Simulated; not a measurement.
# CdTe: symmetry broken, then relaxed

Aim: for CdTe, break the symmetry and see whether a relaxation comes back.

The COD entry's cell or inner coordinates are ideal or old and differ from later refinements, so a difference from it is no clean test against experiment.

Computed with an electronic-structure code (DFT PBE, scalar-relativistic, plane waves, PAW, unless a step's input says otherwise).

2 further runs of the same task are left out: 2 set aside as unsound or not needed.

**1. The structure to begin with**

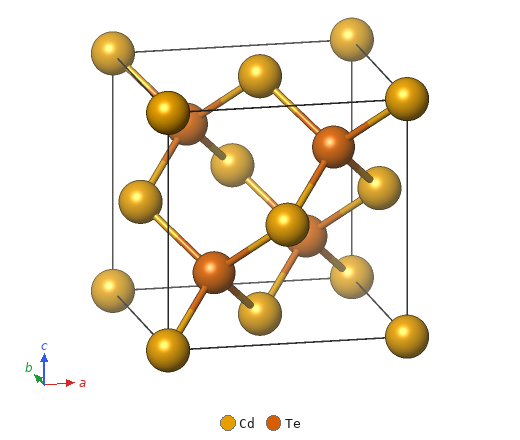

The starting structure, seen slightly off an axis (cadmium amber, tellurium orange). Atoms on the faces are drawn again on the opposite ones. The cell drawn here is the conventional one.

As a file:

```cif
data_structure
_symmetry_space_group_name_H-M 'P 1'
_symmetry_Int_Tables_number 1
_cell_length_a 4.6792
_cell_length_b 4.6792
_cell_length_c 4.6792
_cell_angle_alpha 60.000
_cell_angle_beta 60.000
_cell_angle_gamma 60.000
_cell_volume 72.44
loop_
_atom_site_label
_atom_site_type_symbol
_atom_site_fract_x
_atom_site_fract_y
_atom_site_fract_z
_atom_site_occupancy
Cd1 Cd 0.00000 0.00000 0.00000 1
Te1 Te 0.75000 0.75000 0.75000 1
```

It is the result of an earlier relaxation at this level (volume 36.22 Å³/atom; gap on the mesh: 0.59 eV).

**2. The reference cell**

The reference gives a free energy of -15235.3387 eV, pressure 0.01 GPa, largest force 0.000 eV/Å and gap on the mesh 0.59 eV. It was computed beforehand with the settings of the runs below.

**3. Breaking the symmetry**

All atoms moved at random, sigma 0.02 Å a component, cell strained at random, sigma 0.06. Displacements in the unstrained cell, with the mean shift removed:

```tsv
atom	ux (Å)	uy (Å)	uz (Å)
Cd1	0.000	-0.018	-0.005
Te2	0.000	0.018	0.005
```

Strain (xx, yy, zz, yz, xz, xy; engineering shear): (-0.0335, 0.0930, -0.0257, 0.0494, -0.0503, 0.0637).

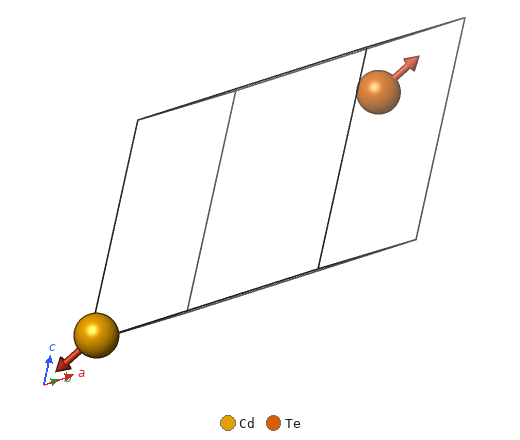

The displacements as arrows, enlarged. Each atom of the cell is drawn once.

**4. The disturbed cell, one point**

Input file input.yaml:

```yaml
crystal:
  lattice:
    - [0.0222525566, 3.6981127773, 3.3054540412]
    - [3.1146098537, 0.1872050846, 3.1405015132]
    - [3.3032366293, 3.7217870249, -0.001421691]
  atoms:
    - { symbol: Cd, position: [-0.0034729061, 0.0019805138, -0.0019092894] }
    - { symbol: Te, position: [0.7534729061, 0.7480194862, 0.7519092894] }
basis:
  ecutwfc: 420
kpoints:
  mp_grid: { grid: [8, 8, 8] }
hamiltonian:
  xc: pbe
scf:
  occupations: { method: gaussian, width: 0.05 }
output:
  forces: true
  stress: true
  eigenvalues: true
```

Run with:

```
dft run input.yaml --threads 1 --pin off --max-ram 2560MiB --backend cpu --events-out ev --progress --plain --runs-dir out
```

Log, shortened:

```text
Warning: RAYON_NUM_THREADS=1 ignored (pool sized by the plan → 1); use --threads N
[...]
Pseudopotentials: kind: paw
Pseudopotential: Cd, paw, valence charge 20, recommended cutoff 420 eV (normal), Cd.paw
Pseudopotential: Te, paw, valence charge 16, recommended cutoff 420 eV (normal), Te.paw
Functional definition: PBE
[...]
Crystal: 2 atoms, lattice volume = 74.392 Å³
Basis set: ecut = 420 eV, 1465 PW (Γ), exchange–correlation on 72×60×72 points (8 copies of the dense FFT grid, shifted against one another)
Bands: 22, of which v1, the nominal top of the filled ones, is band 18 counted from 1 (17 counted from 0)
Symmetry: 1 space group operations
Space group: P1 (ITA 1), of the structure as read, at distance tolerance 4.2e-5 Å
k-points: 260 of 512 (time reversal used)
[...]
SCF iter   1: F=—  HF=-15235.218120 eV  |F-HF|=—  |Δ(HF+E_count)|=         —  Δρ=1.37e-3  dr2=3.43e-3  ethr=1.77e-3  ⟨swp⟩=6.1  Hψ=27243  notcnv=0
[...]
SCF iter   6: F=-15235.217766 eV  HF=-15235.217766 eV  |F-HF|=6.49e-8  |Δ(HF+E_count)|=   1.98e-6  Δρ=4.55e-6  dr2=1.61e-8  ethr=2.78e-10  ⟨swp⟩=6.9  Hψ=25824  notcnv=0
[...]
SCF converged after 6 iterations
Free energy (F): -15235.217766 eV
[...]
E sigma→0 (E₀):  -15235.217766 eV
Fermi energy:    6.596327 eV
[...]
--- Forces (eV/Å), atoms counted from 1 ---
  atom   1  Cd    -0.29153938     0.44850614    -0.29802410
  atom   2  Te     0.29152762    -0.44848855     0.29800796
[...]
--- Stress (GPa, compression-positive) ---
        0.353709      -1.847045       2.096529
       -1.847045      -2.030797      -1.611936
        2.096529      -1.611936       0.277713
  P = ⅓ Tr σ = -0.4665 GPa (-4.665 kbar)
--- Band table (eV; the first three rows and the last of 260) ---
  k-point 0: bands = ["-95.6960", "-56.7673", "-56.7643", "-56.7436", "-29.5735", "-29.5679", "-29.5609", "-29.5431", "-29.5395", "-4.4552", "-1.8162", "-1.7627", "-1.7352", "-1.5743", "-1.5707", "5.9401", "6.3133", "6.3542", "6.8292", "10.6768", "10.7904", "11.6434"]
[...]
```

Wall time 71 s (1 thread of Intel Xeon at 2.50GHz (Skylake/Cascade Lake), shared host); peak memory 0.68 GiB.

**5. Relaxation of the disturbed structure**

Edit input.yaml of step 4 so:

```diff
@@ -20 +20,6 @@
   eigenvalues: true
+relax:
+  adjacent_minimum: "off"
+  f_tol: 0.01
+  max_steps: 80
+  cell: { stress_tol: 0.1 }
```

Run with:

```
dft run input.yaml --threads 1 --pin off --max-ram 2560MiB --backend cpu --events-out ev --progress --plain --runs-dir out
```

Log:

```text
Warning: RAYON_NUM_THREADS=1 ignored (pool sized by the plan → 1); use --threads N
Engine: dft, x86_64-unknown-linux-gnu
[... 4 set-up lines as earlier in the session ...]
  parameter kappa = 0.804
  parameter beta = 0.06672455060314922
  exchange = pbe_x(kappa = kappa, mu = beta*pi^2/3)
  correlation = pbe_c(beta = beta)
Crystal: 2 atoms, lattice volume = 74.392 Å³
Basis set: ecut = 420 eV, 1465 PW (Γ), exchange–correlation on 72×60×72 points (8 copies of the dense FFT grid, shifted against one another)
Bands: 22, of which v1, the nominal top of the filled ones, is band 18 counted from 1 (17 counted from 0)
[... 2 set-up lines as earlier in the session ...]
k-points: 260 of 512 (time reversal used)
Non-local potential: Cd, projectors of the file, l = 0: 3, l = 1: 2, l = 2: 2, l = 3: 1
Non-local potential: Te, projectors of the file, l = 0: 2, l = 1: 2, l = 2: 2, l = 3: 2
PAW form: soft (Blöchl's): semilocal exchange-correlation on the pseudo side does not see the compensation charge
PAW one-centre angular grid: Cd, 590 points (default); XC on 64 Gauss nodes
PAW one-centre angular grid: Te, 590 points (default); XC on 64 Gauss nodes
Initial density: superposition of atomic densities (neutral atoms: chi_scale 0, normalization atom), corrected by the library's trained network
Initial wavefunctions: pseudopotential atomic-orbital guess
Functional: x = pbe(κ = 0.804, μ = 0.2195149727645171), c = pbe(β = 0.06672455060314922)
SCF iter   1: F=—  HF=-15235.218120 eV  |F-HF|=—  |Δ(HF+E_count)|=         —  Δρ=1.37e-3  dr2=3.43e-3  ethr=1.77e-3  ⟨swp⟩=6.1  Hψ=27243  notcnv=0
preconditioner: auto → none  [insulator: Δε(μ)=0.455 eV  Ē_g=11.049 eV  σ=0.050 eV  W_gap=1.00  n_scr=14 (ndim 8)  ℏωp=18.3 eV  f_vac=0.209  D(μ)=0.00/eV (n_scr^D=0)  ε∞_Penn≈3.7]
SCF iter   2: F=—  HF=-15235.217612 eV  |F-HF|=—  |Δ(HF+E_count)|=   5.08e-4  Δρ=5.22e-4  dr2=2.16e-4  ethr=9.51e-6  ⟨swp⟩=2.0  Hψ=11015  notcnv=0
SCF iter   3: F=—  HF=-15235.217693 eV  |F-HF|=—  |Δ(HF+E_count)|=   8.10e-5  Δρ=2.05e-4  dr2=3.17e-5  ethr=6.00e-7  ⟨swp⟩=2.8  Hψ=9980  notcnv=0
SCF iter   4: F=—  HF=-15235.217748 eV  |F-HF|=—  |Δ(HF+E_count)|=   5.53e-5  Δρ=9.65e-5  dr2=8.43e-6  ethr=8.80e-8  ⟨swp⟩=2.0  Hψ=7876  notcnv=0
SCF iter   5: F=—  HF=-15235.217764 eV  |F-HF|=—  |Δ(HF+E_count)|=   1.60e-5  Δρ=2.50e-5  dr2=5.00e-7  ethr=2.34e-8  ⟨swp⟩=2.0  Hψ=8060  notcnv=0
SCF iter   6: F=-15235.217766 eV  HF=-15235.217766 eV  |F-HF|=6.49e-8  |Δ(HF+E_count)|=   1.98e-6  Δρ=4.55e-6  dr2=1.61e-8  ethr=2.78e-10  ⟨swp⟩=6.9  Hψ=25824  notcnv=0
SCF 1 converged in 6 iterations: F = -15235.217766 eV  dr2 = 1.61e-8
relax step   1: F+E_penalty+E_count = -15235.21776623 eV  Δ(F+E_penalty+E_count) = +0.000e0 eV  max|allowed force component| = 4.485e-1 eV/Å  Δτ_max = 0.0000 Å  P = -0.466 GPa  Ω = 74.392 Å³  (6 SCF iters, dr2 threshold 1.00e-7 eV, accepted)
Crystal: 2 atoms, lattice volume = 72.003 Å³
Basis set: ecut = 420 eV, 1399 PW (Γ), exchange–correlation on 72×60×72 points (8 copies of the dense FFT grid, shifted against one another)
Initial density: handed on by an earlier stage of this run
Initial wavefunctions: those handed on with the density
iter 1 solved again at ethr=2.50e-5 eV; its pass at ethr=3.10e-3 eV (dr2=8.98e-3 eV) is discarded
SCF iter   1: F=—  HF=-15235.320326 eV  |F-HF|=—  |Δ(HF+E_count)|=         —  Δρ=3.75e-3  dr2=9.22e-3  ethr=2.50e-5  ⟨swp⟩=2.0  Hψ=35717  notcnv=0
preconditioner: auto → none  [insulator: Δε(μ)=0.421 eV  Ē_g=11.168 eV  σ=0.050 eV  W_gap=1.00  n_scr=14 (ndim 8)  ℏωp=18.6 eV  f_vac=0.196  D(μ)=0.00/eV (n_scr^D=0)  ε∞_Penn≈3.8]
SCF iter   2: F=—  HF=-15235.317941 eV  |F-HF|=—  |Δ(HF+E_count)|=   2.39e-3  Δρ=1.40e-3  dr2=8.57e-4  ethr=2.50e-5  ⟨swp⟩=2.0  Hψ=8819  notcnv=0
SCF iter   3: F=—  HF=-15235.318076 eV  |F-HF|=—  |Δ(HF+E_count)|=   1.36e-4  Δρ=5.33e-4  dr2=1.03e-4  ethr=2.38e-6  ⟨swp⟩=2.5  Hψ=9013  notcnv=0
SCF iter   4: F=—  HF=-15235.318108 eV  |F-HF|=—  |Δ(HF+E_count)|=   3.16e-5  Δρ=1.93e-4  dr2=2.62e-5  ethr=2.87e-7  ⟨swp⟩=2.7  Hψ=9599  notcnv=0
SCF iter   5: F=—  HF=-15235.318102 eV  |F-HF|=—  |Δ(HF+E_count)|=   6.57e-6  Δρ=4.05e-5  dr2=6.95e-7  ethr=7.29e-8  ⟨swp⟩=2.9  Hψ=10106  notcnv=0
SCF iter   6: F=-15235.318102 eV  HF=-15235.318102 eV  |F-HF|=2.67e-8  |Δ(HF+E_count)|=   3.66e-7  Δρ=1.03e-5  dr2=7.12e-8  ethr=5.56e-10  ⟨swp⟩=6.7  Hψ=26967  notcnv=0
SCF 2 converged in 6 iterations: F = -15235.318102 eV  dr2 = 7.12e-8
relax step   2: F+E_penalty+E_count = -15235.31810188 eV  Δ(F+E_penalty+E_count) = -1.003e-1 eV  max|allowed force component| = 8.861e-2 eV/Å  Δτ_max = 0.0479 Å  P = +0.140 GPa  Ω = 72.003 Å³  energy of the carried Pulay correction = +4.945e-4 eV  (6 SCF iters, dr2 threshold 2.00e-7 eV, accepted)
Crystal: 2 atoms, lattice volume = 71.972 Å³
Basis set: ecut = 420 eV, 1401 PW (Γ), exchange–correlation on 72×60×72 points (8 copies of the dense FFT grid, shifted against one another)
iter 1 solved again at ethr=5.48e-6 eV; its pass at ethr=3.10e-3 eV (dr2=1.97e-3 eV) is discarded
SCF iter   1: F=—  HF=-15235.336214 eV  |F-HF|=—  |Δ(HF+E_count)|=         —  Δρ=1.89e-3  dr2=2.14e-3  ethr=5.48e-6  ⟨swp⟩=2.0  Hψ=37525  notcnv=0
preconditioner: auto → none  [insulator: Δε(μ)=0.546 eV  Ē_g=11.176 eV  σ=0.050 eV  W_gap=1.00  n_scr=14 (ndim 8)  ℏωp=18.6 eV  f_vac=0.203  D(μ)=0.00/eV (n_scr^D=0)  ε∞_Penn≈3.8]
SCF iter   2: F=—  HF=-15235.335983 eV  |F-HF|=—  |Δ(HF+E_count)|=   2.31e-4  Δρ=8.64e-4  dr2=3.31e-4  ethr=5.48e-6  ⟨swp⟩=2.0  Hψ=8839  notcnv=0
SCF iter   3: F=—  HF=-15235.336041 eV  |F-HF|=—  |Δ(HF+E_count)|=   5.71e-5  Δρ=2.40e-4  dr2=3.29e-5  ethr=9.20e-7  ⟨swp⟩=2.0  Hψ=8060  notcnv=0
SCF iter   4: F=—  HF=-15235.336052 eV  |F-HF|=—  |Δ(HF+E_count)|=   1.15e-5  Δρ=5.26e-5  dr2=1.13e-6  ethr=9.13e-8  ⟨swp⟩=2.0  Hψ=9360  notcnv=0
SCF iter   5: F=-15235.336053 eV  HF=-15235.336053 eV  |F-HF|=5.03e-9  |Δ(HF+E_count)|=   8.15e-7  Δρ=6.64e-6  dr2=2.81e-8  ethr=5.56e-10  ⟨swp⟩=7.0  Hψ=28788  notcnv=0
SCF 3 converged in 5 iterations: F = -15235.336053 eV  dr2 = 2.81e-8
relax step   3: F+E_penalty+E_count = -15235.33605286 eV  Δ(F+E_penalty+E_count) = -1.795e-2 eV  max|allowed force component| = 4.801e-2 eV/Å  Δτ_max = 0.0292 Å  P = +0.244 GPa  Ω = 71.972 Å³  energy of the carried Pulay correction = +5.012e-4 eV  (5 SCF iters, dr2 threshold 2.00e-7 eV, accepted)
Crystal: 2 atoms, lattice volume = 72.466 Å³
Basis set: ecut = 420 eV, 1419 PW (Γ), exchange–correlation on 72×60×72 points (8 copies of the dense FFT grid, shifted against one another)
iter 1 solved again at ethr=1.04e-6 eV; its pass at ethr=3.10e-3 eV (dr2=3.76e-4 eV) is discarded
SCF iter   1: F=—  HF=-15235.338903 eV  |F-HF|=—  |Δ(HF+E_count)|=         —  Δρ=7.49e-4  dr2=3.81e-4  ethr=1.04e-6  ⟨swp⟩=2.0  Hψ=37014  notcnv=0
preconditioner: auto → none  [insulator: Δε(μ)=0.577 eV  Ē_g=11.152 eV  σ=0.050 eV  W_gap=1.00  n_scr=14 (ndim 8)  ℏωp=18.5 eV  f_vac=0.205  D(μ)=0.00/eV (n_scr^D=0)  ε∞_Penn≈3.8]
SCF iter   2: F=—  HF=-15235.338916 eV  |F-HF|=—  |Δ(HF+E_count)|=   1.32e-5  Δρ=3.57e-4  dr2=6.97e-5  ethr=1.04e-6  ⟨swp⟩=2.0  Hψ=8062  notcnv=0
SCF iter   3: F=—  HF=-15235.338937 eV  |F-HF|=—  |Δ(HF+E_count)|=   2.03e-5  Δρ=8.00e-5  dr2=4.11e-6  ethr=1.94e-7  ⟨swp⟩=2.0  Hψ=8060  notcnv=0
SCF iter   4: F=—  HF=-15235.338937 eV  |F-HF|=—  |Δ(HF+E_count)|=   2.19e-7  Δρ=1.88e-5  dr2=2.02e-7  ethr=1.14e-8  ⟨swp⟩=2.0  Hψ=9360  notcnv=0
SCF iter   5: F=-15235.338937 eV  HF=-15235.338937 eV  |F-HF|=1.75e-8  |Δ(HF+E_count)|=   8.64e-8  Δρ=6.00e-6  dr2=2.60e-8  ethr=5.56e-10  ⟨swp⟩=6.1  Hψ=26386  notcnv=0
SCF 4 converged in 5 iterations: F = -15235.338937 eV  dr2 = 2.60e-8
relax step   4: F+E_penalty+E_count = -15235.33893694 eV  Δ(F+E_penalty+E_count) = -2.884e-3 eV  max|allowed force component| = 5.068e-4 eV/Å  Δτ_max = 0.0072 Å  P = +0.010 GPa  Ω = 72.466 Å³  energy of the carried Pulay correction = +3.965e-4 eV  (5 SCF iters, dr2 threshold 2.00e-7 eV, accepted)
Basis set: ecut = 420 eV, 1419 PW (Γ), exchange–correlation on 64×64×64 points (8 copies of the dense FFT grid, shifted against one another)
Initial wavefunctions: pseudopotential atomic-orbital guess (no wavefunctions were taken with the density)
iter 1 solved again at ethr=1.01e-7 eV; its pass at ethr=3.10e-3 eV (dr2=3.65e-5 eV) is discarded
SCF iter   1: F=—  HF=-15235.337816 eV  |F-HF|=—  |Δ(HF+E_count)|=         —  Δρ=2.15e-4  dr2=2.22e-6  ethr=1.01e-7  ⟨swp⟩=4.0  Hψ=42519  notcnv=0
preconditioner: auto → none  [insulator: Δε(μ)=0.580 eV  Ē_g=11.152 eV  σ=0.050 eV  W_gap=1.00  n_scr=14 (ndim 8)  ℏωp=18.5 eV  f_vac=0.204  D(μ)=0.00/eV (n_scr^D=0)  ε∞_Penn≈3.8]
SCF iter   2: F=—  HF=-15235.338431 eV  |F-HF|=—  |Δ(HF+E_count)|=   6.15e-4  Δρ=1.06e-4  dr2=5.31e-7  ethr=6.16e-9  ⟨swp⟩=2.0  Hψ=8022  notcnv=0
SCF iter   3: F=—  HF=-15235.338635 eV  |F-HF|=—  |Δ(HF+E_count)|=   2.04e-4  Δρ=1.52e-5  dr2=6.92e-8  ethr=1.47e-9  ⟨swp⟩=2.2  Hψ=9963  notcnv=0
SCF iter   4: F=—  HF=-15235.338637 eV  |F-HF|=—  |Δ(HF+E_count)|=   2.11e-6  Δρ=3.32e-6  dr2=2.63e-9  ethr=1.92e-10  ⟨swp⟩=2.0  Hψ=10144  notcnv=0
SCF iter   5: F=—  HF=-15235.338637 eV  |F-HF|=—  |Δ(HF+E_count)|=   1.09e-7  Δρ=1.24e-6  dr2=4.36e-10  ethr=7.29e-12  ⟨swp⟩=3.0  Hψ=10605  notcnv=0
SCF iter   6: F=-15235.338637 eV  HF=-15235.338637 eV  |F-HF|=2.97e-9  |Δ(HF+E_count)|=   1.34e-8  Δρ=5.14e-7  dr2=6.10e-11  ethr=1.00e-12  ⟨swp⟩=5.3  Hψ=21991  notcnv=0
SCF 5 converged in 6 iterations: F = -15235.338637 eV  dr2 = 6.10e-11
relax step   5: F+E_penalty+E_count = -15235.33863690 eV  Δ(F+E_penalty+E_count) = +3.000e-4 eV  max|allowed force component| = 6.698e-4 eV/Å  Δτ_max = 0.0000 Å  P = +0.003 GPa  Ω = 72.466 Å³  stress off target by 4.89e-2 GPa  SCF on the basis re-selected at this cell (its energy is not comparable with the rows above)  (6 SCF iters)
basis re-selected at this cell: Δ(F+E_penalty+E_count) = +3.000e-4 eV, ΔP = -0.007 GPa vs the last step (what re-selecting the basis moved, of the pressure what is left beyond the Pulay correction that the steps carried, after the strain that the cell walked since its last selection, with what the two solves' SCF thresholds leave and, on support functions, any second-order correction that the steps lacked; it is no measure of the basis error at this ecutwfc). The dense FFT grid was sized anew with the basis: this SCF ran on 32×32×32 points, the steps before it on 36×30×36, so part of this shift can come from that change (see relax.cell in the input reference). This SCF's stress stands 4.89e-2 GPa from its target on what of the cell is left free (relax.cell.stress_tol is 1.00e-1 GPa) and its largest allowed force component is 6.70e-4 eV/Å (relax.f_tol is 1.00e-2 eV/Å): within both
SCF converged after 6 iterations
Free energy (F): -15235.338637 eV
Harris-Foulkes:  -15235.338637 eV  (|F-HF|=2.97e-9)
Internal energy: -15235.338637 eV  (E = F + TS)
E sigma→0 (E₀):  -15235.338637 eV
Fermi energy:    6.899594 eV
--- Per-component energies (eV) ---
  E_band       = -815.108892
  E_kinetic    = 684.554175
  E_local      = -5555.425915  (includes V_loc(G=0)·N_el)
  E_nonlocal   = -276.744800
  E_hartree    = 2789.195676
  E_xc         = -300.460766
  E_vxc        = -324.988608  (∫ρ·V_xc dr)
  E_paw        = -8746.039653  (= ΣΔE_a)
  E_vpaw       = -920.894763  (= ΣTr[D̂ρ^β])
  E_aug_tail   = -0.000154  (compensation charges beyond the density's cutoff)
  E_ewald      = -3830.417200
  E_smearing   = -0.000000  (= −TS)
  E_closure    = 0.000000  (closes the sum)
  Σ components = -15235.338637   (vs F -15235.338637, Δ=0.00e0)
--- Forces (eV/Å), atoms counted from 1 ---
  atom   1  Cd     0.00038431    -0.00067005     0.00041181
  atom   2  Te    -0.00038394     0.00066948    -0.00041127
  max |Σ_I F_I| component: 5.69e-7 eV/Å
--- Stress (GPa, compression-positive) ---
        0.036217      -0.003559      -0.000918
       -0.003559      -0.048546      -0.003485
       -0.000918      -0.003485       0.021918
  P = ⅓ Tr σ = 0.0032 GPa (0.032 kbar)
--- Band table (eV; the first three rows and the last of 260) ---
  k-point 0: bands = ["-95.3752", "-56.4377", "-56.4376", "-56.4368", "-29.2880", "-29.2878", "-29.2871", "-29.2822", "-29.2812", "-4.2313", "-1.4798", "-1.4789", "-1.4786", "-1.2621", "-1.2616", "6.5930", "6.6064", "6.6091", "7.1882", "11.2551", "11.2558", "11.2583"]
  k-point 1: bands = ["-95.3752", "-56.4377", "-56.4376", "-56.4368", "-29.2879", "-29.2878", "-29.2871", "-29.2822", "-29.2811", "-4.1810", "-1.4703", "-1.4695", "-1.4367", "-1.2627", "-1.2623", "5.4224", "6.4769", "6.4895", "8.0846", "11.2037", "11.4490", "11.4512"]
  k-point 2: bands = ["-95.3752", "-56.4377", "-56.4376", "-56.4368", "-29.2879", "-29.2877", "-29.2870", "-29.2821", "-29.2811", "-4.0595", "-1.4498", "-1.4489", "-1.2994", "-1.2620", "-1.2619", "4.0426", "6.2182", "6.2350", "8.4852", "11.7611", "11.7744", "11.8540"]
  k-point 259: bands = ["-95.3752", "-56.4377", "-56.4376", "-56.4368", "-29.2879", "-29.2877", "-29.2869", "-29.2821", "-29.2811", "-3.8907", "-1.4268", "-1.4257", "-1.2548", "-1.2539", "-0.9589", "2.5287", "5.9084", "5.9283", "8.3638", "11.8165", "11.8429", "13.5982"]
--- Relaxed structure (4 steps of the walk, 4 accepted, 1 SCFs on fresh bases) ---
  F+E_penalty+E_count = -15235.33863690 eV   max|allowed force component| = 6.698e-4 eV/Å   (the final SCF, on the basis selected at the relaxed cell)
  cell:  # Å, volume = 72.4663 Å³
    - [0.00013879478196150707, 3.319916200206483, 3.305607829329236]
    - [3.302383738212944, 0.001198327970499083, 3.3052299942973824]
    - [3.302608842533825, 3.320020890174326, 0.00014424394723436566]
  atoms:
    - { symbol: Cd, position: [1.6721971573951003e-5, -8.025852562581046e-5, 1.9252367426186113e-5] }
    - { symbol: Te, position: [0.7499832780284259, 0.750080258525626, 0.749980747632574] }
```

It took 6.6 min on 1 thread of Intel Xeon at 2.50GHz (Skylake/Cascade Lake), shared host; peak memory 0.72 GiB.

Step by step:

```
step  E - E(step 1) (eV/cell)  largest force component (eV/Å)  pressure (GPa)  volume (Å³)
   1                   0.0000                          0.4485           -0.47        74.39
   2                  -0.1003                          0.0886            0.14        72.00
   3                  -0.1183                          0.0480            0.24        71.97
   4                  -0.1212                          0.0005            0.01        72.47
   5                  -0.1209                          0.0007            0.00        72.47
```

Step 1 is the start. Step 5 repeats the geometry before it on a plane-wave basis chosen anew for that cell, so its energy need not be comparable with the rows above.

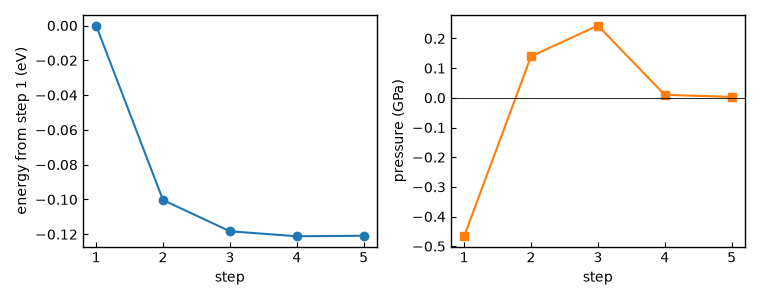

Energy and pressure along the relaxation.

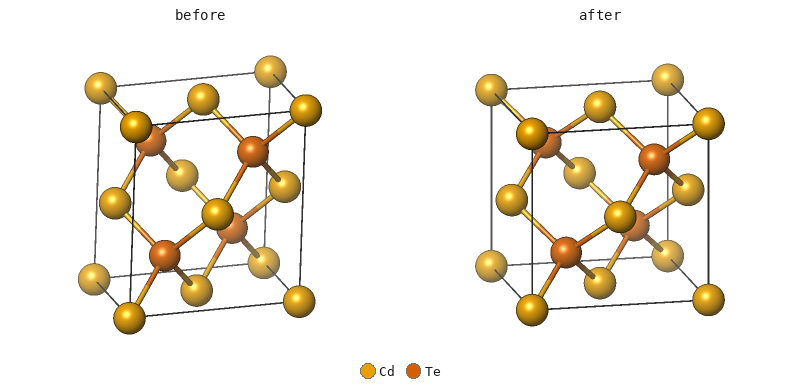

Before and after, at one scale.

|  | before | after | change |
| --- | --- | --- | --- |
| a (Å) | 4.960 | 4.685 | -5.5 % |
| b (Å) | 4.427 | 4.672 | +5.5 % |
| c (Å) | 4.976 | 4.683 | -5.9 % |
| α (°) | 60.10 | 60.09 | 0.0 % |
| β (°) | 55.92 | 59.84 | +7.0 % |
| γ (°) | 59.51 | 60.04 | +0.9 % |
| volume (Å³/atom) | 37.20 | 36.23 | -2.6 % |
| shortest distance (Å) | 2.728 | 2.866 | +5.0 % |
| space group (0.01 Å) | P1 | I-4m2 | changed |

**6. Outcome**

```
                                 quantity                                      value
                  cost of the disturbance                              60.5 meV/atom
end of the relaxation, from the reference                              +0.0 meV/atom
                        final space group  F-43m (tolerance 0.05 Å; reference F-43m)
                            volume change                                    +0.03 %
```

What this shows: The relaxation returns to the undisturbed structure, within 1.5 meV/atom: a sign of a true local minimum against this disturbance. These runs have no spin-orbit coupling; with Te it would split and shift bands.
